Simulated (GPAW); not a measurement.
## Cost against accuracy in the optics of SrVO3

Aim: to see which settings the spectrum of SrVO3 depends on, and what each costs.

Program: GPAW 26.7.0. Level of theory: DFT, RPBE, plane-wave PAW (GPAW data sets), scalar-relativistic, RPA, optical limit. Results are calculated unless marked as measured.

**1. The structure**

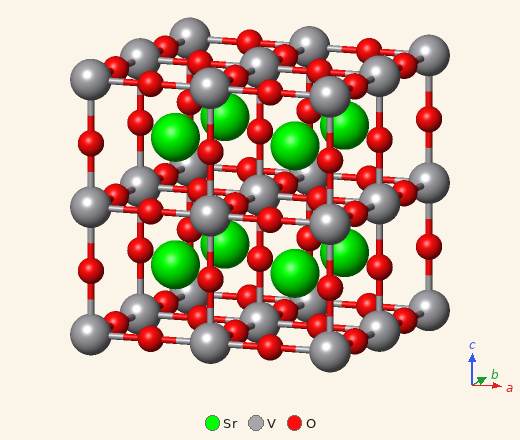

The starting structure, seen slightly off an axis (strontium green, vanadium grey, oxygen red). 2×2×2 cells are drawn. Some periodic images of atoms are drawn too.

**2. Ground state**

First the ground state: is it a metal or has it a gap?

This step: DFT, RPBE, plane-wave PAW (GPAW data sets), scalar-relativistic, ground state (GPAW 26.7.0).

gs.py

```python
from ase import Atoms
from ase.dft.bandgap import bandgap
from gpaw import GPAW, PW, FermiDirac

atoms = Atoms(['Sr', 'V', 'O', 'O', 'O'],
              cell=[[3.840900000000, 0.000000000000, 0.000000000000],
                    [0.000000000000, 3.840900000000, 0.000000000000],
                    [0.000000000000, 0.000000000000, 3.840900000000]],
              scaled_positions=[[0.500000000000, 0.500000000000, 0.500000000000],
                                [0.000000000000, 0.000000000000, 0.000000000000],
                                [0.000000000000, 0.000000000000, 0.500000000000],
                                [0.000000000000, 0.500000000000, 0.000000000000],
                                [0.500000000000, 0.000000000000, 0.000000000000]],
              pbc=[True, True, True])
atoms.set_initial_magnetic_moments([0.0, 2.0, 0.0, 0.0, 0.0])
atoms.calc = GPAW(mode=PW(450), xc='RPBE', kpts={'size': (6, 6, 6), 'gamma': True},
                  occupations=FermiDirac(0.05), maxiter=150, txt='gs.txt')
print('energy (eV)', atoms.get_potential_energy())
print('Fermi level (eV)', atoms.calc.get_fermi_level())
print('valence electrons', atoms.calc.get_number_of_electrons())
print('gap (eV)', bandgap(atoms.calc, output=None)[0])
print('direct gap (eV)', bandgap(atoms.calc, direct=True, output=None)[0])
print('moments', atoms.get_magnetic_moments().round(3).tolist())
atoms.calc.write('gs.gpw')
```

Launch:

```console
OMP_NUM_THREADS=1 python gs.py
```

Numbers of over 12 decimals in the logs are rounded to 6 here.

What it wrote:

```text
__  _  _
 | _ |_)|_||  |
 |__||  | ||/\| - 26.7.0

Versions:
  Python: 3.12.14
  ASE:    3.29.0
  Numpy:  2.5.5
  Scipy:  1.18.1
  Libxc:  7.0.0

Input parameters:
  mode=PW(ecut=450.000000),
  kpts=MonkhorstPack(size=(6, 6, 6), gamma=True),
  maxiter=150,
  occupations=Occupations(name='fermi-dirac', width=0.05, fixmagmom=False),
  xc=XC(name='RPBE')

Diagonalizing LCAO Hamiltonian
Converting LCAO to pw mode
[...]
|         16 |         5.627 |     1.000 |         5.620 |     1.000 |
[...]
|         28 |        15.472 |     0.000 |        15.522 |     0.000 |
|         29 |        15.472 |     0.000 |        15.522 |     0.000 |

No gap
No difference between direct/indirect transitions

--- standard output ---
energy (eV) -34.437720
Fermi level (eV) 8.869900
valence electrons 41.0
gap (eV) 0.0
direct gap (eV) 0.0
moments [0.001, 0.467, -0.006, -0.006, -0.006]
[key lines of the parts left out:]
Converged in 13 steps
Free energy:     -34.443897
dipole moment: (-31.140749, -31.140749, -31.140749)  # |e|*Ang
```

Run time: 29 s. Hardware: 1 thread of Arm Neoverse V2, shared host; peak memory 0.17 GiB.

This step gave:

- energy: -34.44 eV
- Fermi energy: 8.870 eV
- electrons: 41
- site moments: 0.001, 0.467, -0.006, -0.006, -0.006 μB

There are states at the Fermi level within the smearing, so the occupations stay smeared and the carriers get a Drude term.

**3. Bands for the response**

At the fixed density, many empty bands are solved on the mesh of the response, since the spectrum sums over them.

This step: DFT, RPBE, plane-wave PAW (GPAW data sets), scalar-relativistic, bands at fixed density (GPAW 26.7.0).

nscf.py

```python
from ase.dft.bandgap import bandgap
from gpaw import GPAW, FermiDirac

calc = GPAW('gs.gpw').fixed_density(kpts={'size': (8, 8, 8), 'gamma': True}, nbands=48, convergence={'bands': 42},
                                    occupations=FermiDirac(0.05), txt='nscf.txt')
print('gap (eV)', bandgap(calc, output=None)[0])
print('direct gap (eV)', bandgap(calc, direct=True, output=None)[0])
print('top band over the Fermi level (eV)', min(calc.get_eigenvalues(kpt=k)[41] for k in range(len(calc.get_ibz_k_points()))) - calc.get_fermi_level())
calc.write('full.gpw', mode='all')
```

Launch:

```console
OMP_NUM_THREADS=1 python nscf.py
```

What it wrote:

```text
Diagonalizing LCAO Hamiltonian
Converting LCAO to pw mode
convergence criteria:
- Maximum integral of absolute [eigenst]ate change: 4e-08 eV^2 / valence electron
maximum number of iterations: 150

SCF iterations
|iter     |      energy | eigst |  dens |  magmom |
|iter:   1||             | +2.93 |       |  +0.4895|
|iter:   2||             | +1.84 |       |  +0.4895|
|iter:   3||             | +0.89 |       |  +0.4895|
[...]
|iter:  10||             | -6.31 |       |  +0.4895|
|iter:  11||             | -7.14 |       |  +0.4895|
|iter:  12||             | -7.74c|       |  +0.4895|
SCF steps: 12
  __  _  _
 | _ |_)|_||  |
 |__||  | ||/\| - 26.7.0

Versions:
  Python: 3.12.14
  ASE:    3.29.0
  Numpy:  2.5.5
  Scipy:  1.18.1
  Libxc:  7.0.0

Input parameters:
  mode=PW(ecut=450.000000),
  convergence={'bands': 42},
  gpts=array([20, 20, 20]),
  kpts=MonkhorstPack(size=(8, 8, 8), gamma=True),
  maxiter=150,
  nbands=48,
  occupations=Occupations(name='fermi-dirac', width=0.05, fixmagmom=False),
  parallel={},
  xc=XC(name='RPBE')

--- standard output ---
gap (eV) 0.0
direct gap (eV) 0.0
top band over the Fermi level (eV) 20.762140
```

It took 60 s on 1 thread; peak memory 0.24 GiB.

**4. Dielectric function, RPA**

Transitions between filled and empty bands, summed over the zone, give the optical response, so mesh, band count and broadening shape it.

The induced potential is part of this response.

This step: DFT, RPBE, plane-wave PAW (GPAW data sets), scalar-relativistic, RPA, optical limit (GPAW 26.7.0).

df.py

```python
from gpaw.response.df import DielectricFunction

df = DielectricFunction('full.gpw', frequencies={'type': 'nonlinear', 'domega0': 0.03, 'omega2': 8},
                        ecut=80,
                        eta=0.1,
                        nbands=42,
                        rate=0.03,
                        txt='df.txt')
for direction in ['x']:
    df.get_dielectric_function(xc='RPA', direction=direction, filename=f'df_{direction}.csv')
```

Launch:

```console
OMP_NUM_THREADS=1 python df.py
```

What it wrote:

```text
Using integrator: PointIntegrator
NonLinearFrequencyDescriptor(from 0.000 to 89.957 eV, 531 points)
Nonperiodic BCs:  [False False False]
Using integrator: PointIntegrator
NonLinearFrequencyDescriptor(from 0.000 to 89.957 eV, 531 points)
Nonperiodic BCs:  [False False False]
Using integrator: PointIntegrator

Calculating chi0 body with:
    Ground state adapter containing:
    Number of spins: 2
    Number of kpoints: 512
    Number of irreducible kpoints: 35
    Number of completely occupied states: 20
    Number of partially occupied states: 23

[...]
Integral kind: spectral function wings

Calculating drude chi0 with:
    Number of frequency points:531
    Plasma frequency decay rate: 0.03 eV

    Ground state adapter containing:
    Number of spins: 2
    Number of kpoints: 512
    Number of irreducible kpoints: 35
    Number of completely occupied states: 20
    Number of partially occupied states: 23

Symmetries of q_c:
    Direct symmetries (Uq -> q): 48
    Indirect symmetries (TUq -> q): 0
In total 48 allowed symmetries.

35 groups of equivalent kpoints. 93.1640625% reduction.

Integral kind: intraband
Plasma frequency:
[[4.69-0.j 0.  +0.j 0.  +0.j]
 [0.  -0.j 4.69-0.j 0.  +0.j]
 [0.  +0.j 0.  +0.j 4.69-0.j]]
```

Elapsed: 14 s, on 1 thread; peak memory 0.42 GiB.

Numbers from this step:

| Quantity | Value |
| --- | --- |
| centre of weight of the strongest loss peak in the window | 2.011 eV |

The Im ε, E ∥ x has structure finer than the step of the table below, so its rows give means over 1 eV, whole bins alone (the curve runs from 0.305 to 15.0 eV). Peaks (eV: height): 3.8: 7.07, 5.7: 3.13, 7.3: 4.37, 9.2: 3.76, 11.7: 2.59.

Sum at mesh points, not converged in k. Table of Im ε, E ∥ x by photon energy; means over each step:

| photon energy (eV) | Im ε, E ∥ x |
| --- | --- |
| 1 | 3.49 |
| 2 | 0.611 |
| 3 | 2.94 |
| 4 | 5.39 |
| 5 | 2.97 |
| 6 | 2.73 |
| 7 | 3.78 |
| 8 | 2.96 |
| 9 | 3.49 |
| 10 | 2.94 |
| 11 | 1.90 |
| 12 | 2.24 |
| 13 | 1.44 |
| 14 | 0.796 |

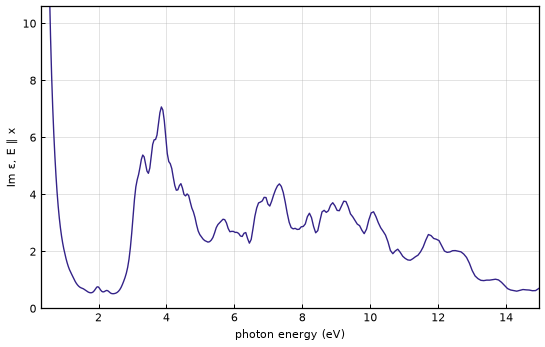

Im ε, E ∥ x against photon energy.

**5. Carrier damping, 0.4 eV**

The carriers' scattering rate is a typed number in the Drude term.

Edit df.py of step 4 so:

```diff
@@ -6,3 +6,3 @@
                         nbands=42,
-                        rate=0.03,
+                        rate=0.4,
                         txt='df.txt')
```

Launch:

```console
OMP_NUM_THREADS=1 python df.py
```

What it wrote:

```text
Using integrator: PointIntegrator
NonLinearFrequencyDescriptor(from 0.000 to 89.957 eV, 531 points)
Nonperiodic BCs:  [False False False]
Using integrator: PointIntegrator
NonLinearFrequencyDescriptor(from 0.000 to 89.957 eV, 531 points)
Nonperiodic BCs:  [False False False]
Using integrator: PointIntegrator

Calculating chi0 body with:
    Ground state adapter containing:
    Number of spins: 2
    Number of kpoints: 512
    Number of irreducible kpoints: 35
    Number of completely occupied states: 20
    Number of partially occupied states: 23

[...]
Integral kind: spectral function wings

Calculating drude chi0 with:
    Number of frequency points:531
    Plasma frequency decay rate: 0.4 eV

    Ground state adapter containing:
    Number of spins: 2
    Number of kpoints: 512
    Number of irreducible kpoints: 35
    Number of completely occupied states: 20
    Number of partially occupied states: 23

Symmetries of q_c:
    Direct symmetries (Uq -> q): 48
    Indirect symmetries (TUq -> q): 0
In total 48 allowed symmetries.

35 groups of equivalent kpoints. 93.1640625% reduction.

Integral kind: intraband
Plasma frequency:
[[4.69-0.j 0.  +0.j 0.  +0.j]
 [0.  -0.j 4.69-0.j 0.  +0.j]
 [0.  +0.j 0.  +0.j 4.69-0.j]]
```

It took 14 s on 1 thread; peak memory 0.42 GiB.

The runs together. Im ε against photon energy; read off at these points:

| photon energy (eV) | base run | carrier damping, 0.4 eV |
| --- | --- | --- |
| 1.0 | 1.97 | - |
| 2.0 | 0.741 | 2.61 |
| 3.0 | 2.97 | 3.55 |
| 3.3 | 5.37 | 5.81 |
| 3.8 | 6.80 | 7.09 |
| 4.0 | 5.74 | 5.99 |
| 5.0 | 2.56 | 2.69 |
| 6.0 | 2.68 | 2.75 |
| 7.0 | 3.64 | 3.69 |
| 7.3 | 4.34 | 4.38 |
| 8.0 | 2.87 | 2.90 |
| 9.0 | 3.49 | 3.52 |
| 9.2 | 3.71 | 3.73 |
| 10.0 | 3.26 | 3.27 |
| 11.0 | 1.78 | 1.79 |
| 12.0 | 2.39 | 2.40 |
| 13.0 | 1.33 | 1.33 |
| 14.0 | 0.743 | 0.749 |

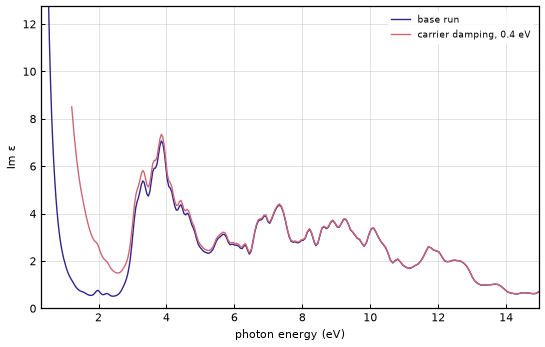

Im ε against photon energy.

**6. A changed input**

In this try the input is made faulty on purpose, to show what that does.

df.py

```python
from gpaw.response.df import DielectricFunction

df = DielectricFunction('full.gpw', frequencies={'type': 'nonlinear', 'domega0': 0.03, 'omega2': 8},
                        ecut=1,
                        eta=0.1,
                        nbands=42,
                        rate=0.03,
                        txt='df.txt')
for direction in ['x']:
    df.get_dielectric_function(xc='RPA', direction=direction, filename=f'df_{direction}.csv')
```

Launch:

```console
OMP_NUM_THREADS=1 python df.py
```

What it wrote:

```text
Using integrator: PointIntegrator
NonLinearFrequencyDescriptor(from 0.000 to 89.957 eV, 531 points)
Nonperiodic BCs:  [False False False]
Using integrator: PointIntegrator
NonLinearFrequencyDescriptor(from 0.000 to 89.957 eV, 531 points)
Nonperiodic BCs:  [False False False]
Using integrator: PointIntegrator

Calculating chi0 body with:
    Ground state adapter containing:
    Number of spins: 2
    Number of kpoints: 512
    Number of irreducible kpoints: 35
    Number of completely occupied states: 20
    Number of partially occupied states: 23

    Linear response parametrization:
    q_c: [0.0, 0.0, 0.0]
    Number of frequency points: 531
    Planewave cutoff: 1.0
    Number of bands: 42
    Number of planewaves: 1
    Broadening (eta): 0.1

Integrating chi0 body.

Symmetries of q_c:
    Direct symmetries (Uq -> q): 48
    Indirect symmetries (TUq -> q): 0
In total 48 allowed symmetries.

35 groups of equivalent kpoints. 93.1640625% reduction.

Integral kind: spectral function

Calculating chi0 optical extensions with:
    Ground state adapter containing:
    Number of spins: 2
    Number of kpoints: 512
    Number of irreducible kpoints: 35
    Number of completely occupied states: 20
    Number of partially occupied states: 23

    Linear response parametrization:
    Number of frequency points: 531
    Planewave cutoff: 1.0
    Number of bands: 42
    Number of planewaves: 1
    Broadening (eta): 0.1
Integrating chi0 head and wings.

Symmetries of q_c:
    Direct symmetries (Uq -> q): 48
    Indirect symmetries (TUq -> q): 0
In total 48 allowed symmetries.

35 groups of equivalent kpoints. 93.1640625% reduction.

Integral kind: spectral function wings

Calculating drude chi0 with:
    Number of frequency points:531
    Plasma frequency decay rate: 0.03 eV

    Ground state adapter containing:
    Number of spins: 2
    Number of kpoints: 512
    Number of irreducible kpoints: 35
    Number of completely occupied states: 20
    Number of partially occupied states: 23

Symmetries of q_c:
    Direct symmetries (Uq -> q): 48
    Indirect symmetries (TUq -> q): 0
In total 48 allowed symmetries.

35 groups of equivalent kpoints. 93.1640625% reduction.

Integral kind: intraband
Plasma frequency:
[[4.69-0.j 0.  +0.j 0.  +0.j]
 [0.  -0.j 4.69-0.j 0.  +0.j]
 [0.  +0.j 0.  +0.j 4.69-0.j]]
```

Elapsed: 11 s, on 1 thread; peak memory 0.27 GiB.

The run finished. A setting was moved off its sound value on purpose, so it serves as a test and not as the result.

The fault put into the input: a local-field cutoff so low that hardly any G vector is left.

The base run's input doesn't have this fault.

The centre of weight of the strongest loss peak goes from 2.01 to 1.98 eV, at about the same cost with the bands' step included (this step alone took 11 s, against 14 s).

The Im ε has structure finer than the step of the table below, so its rows give means over 1 eV, whole bins alone (the curve runs from 0.305 to 15.0 eV). Peaks (eV: height): sound run 3.8: 7.07, 5.7: 3.13, 7.3: 4.37, 9.2: 3.76, 11.7: 2.59; this run 3.8: 7.18, 7.3: 4.27, 9.2: 3.98, 10.0: 3.73, 11.7: 3.02.

The runs together. Table of Im ε by photon energy; means over each step:

| photon energy (eV) | sound run | this run |
| --- | --- | --- |
| 1 | 3.49 | 3.49 |
| 2 | 0.611 | 0.617 |
| 3 | 2.94 | 3.08 |
| 4 | 5.39 | 5.43 |
| 5 | 2.97 | 2.93 |
| 6 | 2.73 | 2.70 |
| 7 | 3.78 | 3.70 |
| 8 | 2.96 | 3.06 |
| 9 | 3.49 | 3.72 |
| 10 | 2.94 | 3.18 |
| 11 | 1.90 | 2.15 |
| 12 | 2.24 | 2.41 |
| 13 | 1.44 | 1.28 |
| 14 | 0.796 | 0.746 |

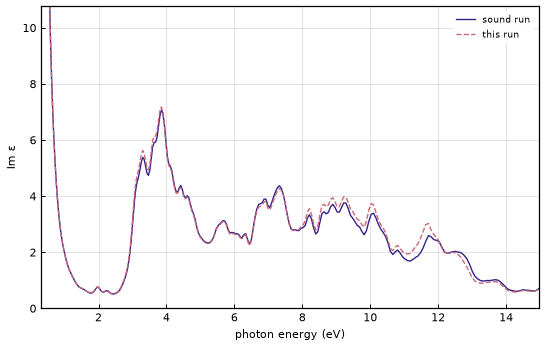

Im ε against photon energy.

**7. Coarser mesh, 6×6×6**

The spectrum is a sum over the zone, so the mesh is the first thing to converge.

This step: DFT, RPBE, plane-wave PAW (GPAW data sets), scalar-relativistic, bands at fixed density (GPAW 26.7.0).

Edit nscf.py of step 3 so:

```diff
@@ -3,3 +3,3 @@
 
-calc = GPAW('gs.gpw').fixed_density(kpts={'size': (8, 8, 8), 'gamma': True}, nbands=48, convergence={'bands': 42},
+calc = GPAW('gs.gpw').fixed_density(kpts={'size': (6, 6, 6), 'gamma': True}, nbands=48, convergence={'bands': 42},
                                     occupations=FermiDirac(0.05), txt='nscf.txt')
```

Launch:

```console
OMP_NUM_THREADS=1 python nscf.py
```

What it wrote:

```text
Diagonalizing LCAO Hamiltonian
Converting LCAO to pw mode
convergence criteria:
- Maximum integral of absolute [eigenst]ate change: 4e-08 eV^2 / valence electron
maximum number of iterations: 150

SCF iterations
|iter     |      energy | eigst |  dens |  magmom |
|iter:   1||             | +2.93 |       |  +0.4895|
|iter:   2||             | +1.82 |       |  +0.4895|
|iter:   3||             | +0.89 |       |  +0.4895|
[...]
|iter:  10||             | -6.08 |       |  +0.4895|
|iter:  11||             | -7.01 |       |  +0.4895|
|iter:  12||             | -7.66c|       |  +0.4895|
SCF steps: 12
  __  _  _
 | _ |_)|_||  |
 |__||  | ||/\| - 26.7.0

Versions:
  Python: 3.12.14
  ASE:    3.29.0
  Numpy:  2.5.5
  Scipy:  1.18.1
  Libxc:  7.0.0

Input parameters:
  mode=PW(ecut=450.000000),
  convergence={'bands': 42},
  gpts=array([20, 20, 20]),
  kpts=MonkhorstPack(size=(6, 6, 6), gamma=True),
  maxiter=150,
  nbands=48,
  occupations=Occupations(name='fermi-dirac', width=0.05, fixmagmom=False),
  parallel={},
  xc=XC(name='RPBE')

--- standard output ---
gap (eV) 0.0
direct gap (eV) 0.0
top band over the Fermi level (eV) 20.923454
```

It took 35 s on 1 thread; peak memory 0.21 GiB.

**8. Dielectric function on the coarser mesh, 6×6×6**

A change of the response mesh tests the sum over the zone.

This step: DFT, RPBE, plane-wave PAW (GPAW data sets), scalar-relativistic, RPA, optical limit (GPAW 26.7.0).

Edit df.py of step 6 so:

```diff
@@ -3,3 +3,3 @@
 df = DielectricFunction('full.gpw', frequencies={'type': 'nonlinear', 'domega0': 0.03, 'omega2': 8},
-                        ecut=1,
+                        ecut=80,
                         eta=0.1,
```

Launch:

```console
OMP_NUM_THREADS=1 python df.py
```

What it wrote:

```text
Using integrator: PointIntegrator
NonLinearFrequencyDescriptor(from 0.000 to 89.005 eV, 530 points)
Nonperiodic BCs:  [False False False]
Using integrator: PointIntegrator
NonLinearFrequencyDescriptor(from 0.000 to 89.005 eV, 530 points)
Nonperiodic BCs:  [False False False]
Using integrator: PointIntegrator

Calculating chi0 body with:
    Ground state adapter containing:
    Number of spins: 2
    Number of kpoints: 216
    Number of irreducible kpoints: 20
    Number of completely occupied states: 20
    Number of partially occupied states: 23

[...]
Integral kind: spectral function wings

Calculating drude chi0 with:
    Number of frequency points:530
    Plasma frequency decay rate: 0.03 eV

    Ground state adapter containing:
    Number of spins: 2
    Number of kpoints: 216
    Number of irreducible kpoints: 20
    Number of completely occupied states: 20
    Number of partially occupied states: 23

Symmetries of q_c:
    Direct symmetries (Uq -> q): 48
    Indirect symmetries (TUq -> q): 0
In total 48 allowed symmetries.

20 groups of equivalent kpoints. 90.740741% reduction.

Integral kind: intraband
Plasma frequency:
[[3.5+0.j 0. +0.j 0. +0.j]
 [0. +0.j 3.5+0.j 0. +0.j]
 [0. +0.j 0. +0.j 3.5+0.j]]
```

It took 9.3 s on 1 thread; peak memory 0.42 GiB.

This step gave:

```
centre of weight of the strongest loss peak in the window : 1.584 eV
```

The sum runs over mesh points 0.27 Å⁻¹ apart with no interpolation, so peaks are partly noise of the mesh, and the Drude plasma energy, a sum over the Fermi surface, isn't converged.

The Im ε has structure finer than the step of the table below, so its rows give means over 1 eV, whole bins alone (the curve runs from 0.305 to 15.0 eV). Peaks (eV: height): base run 3.8: 7.07, 5.7: 3.13, 7.3: 4.37, 9.2: 3.76, 11.7: 2.59; dielectric function on the coarser mesh, 6×6×6 3.4: 6.79, 3.9: 6.85, 6.0: 3.50, 7.9: 4.92, 8.6: 4.23, 9.6: 3.46, 11.9: 2.57.

The runs together. Table of Im ε by photon energy; means over each step:

| photon energy (eV) | base run | dielectric function on the coarser mesh, 6×6×6 |
| --- | --- | --- |
| 1 | 3.49 | 2.35 |
| 2 | 0.611 | 0.551 |
| 3 | 2.94 | 2.96 |
| 4 | 5.39 | 5.45 |
| 5 | 2.97 | 3.25 |
| 6 | 2.73 | 2.75 |
| 7 | 3.78 | 3.03 |
| 8 | 2.96 | 3.51 |
| 9 | 3.49 | 3.39 |
| 10 | 2.94 | 2.93 |
| 11 | 1.90 | 1.99 |
| 12 | 2.24 | 2.19 |
| 13 | 1.44 | 1.47 |
| 14 | 0.796 | 0.793 |

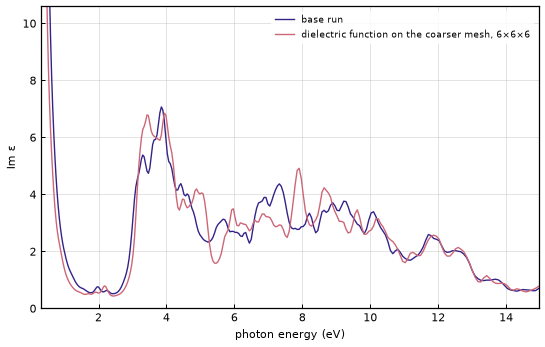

Im ε against photon energy.

The centre of weight of the strongest loss peak goes from 2.01 to 1.58 eV, in 59 % of the base run's time with the bands' step included (this step alone took 9.3 s, against 14 s).

**9. Results**

| Item | Value |
| --- | --- |
| centre of weight of the strongest loss peak in the window, first axis | 2.01 eV |

The centre of weight of the loss peak moves in “dielectric function on the coarser mesh, 6×6×6” (-21 %). The carriers' damping of 0.03 eV is typed, not computed; it shapes the response at the lowest energies. The magnetic state comes from one start and need not be the lowest. In this version of GPAW the matrix elements of the optical limit are incomplete, which can lower ε − 1 by up to a tenth where first-row anions or d states rule, and shift it by more in d metals. GPAW's carrier term has the form −ωp²/(ω + i·rate)², which damps like twice the rate and fails at low energy, so the curves leave the lowest energies out. In the base run the sum runs over mesh points 0.20 Å⁻¹ apart with no interpolation, so peaks are partly noise of the mesh, and the Drude plasma energy, a sum over the Fermi surface, isn't converged.

[Machine, clock and banner lines and Python warnings are left out of the logs.]

[Logs are printed without paths, hosts, clocks, repeated set-up lines and the standing remarks that a program may print on its own settings, such as how far it seeks lower states.]

[Hosts, paths, dates, database ids (printed as entryN), source tags and the programs' standing remarks are cut or masked in the printed files.]
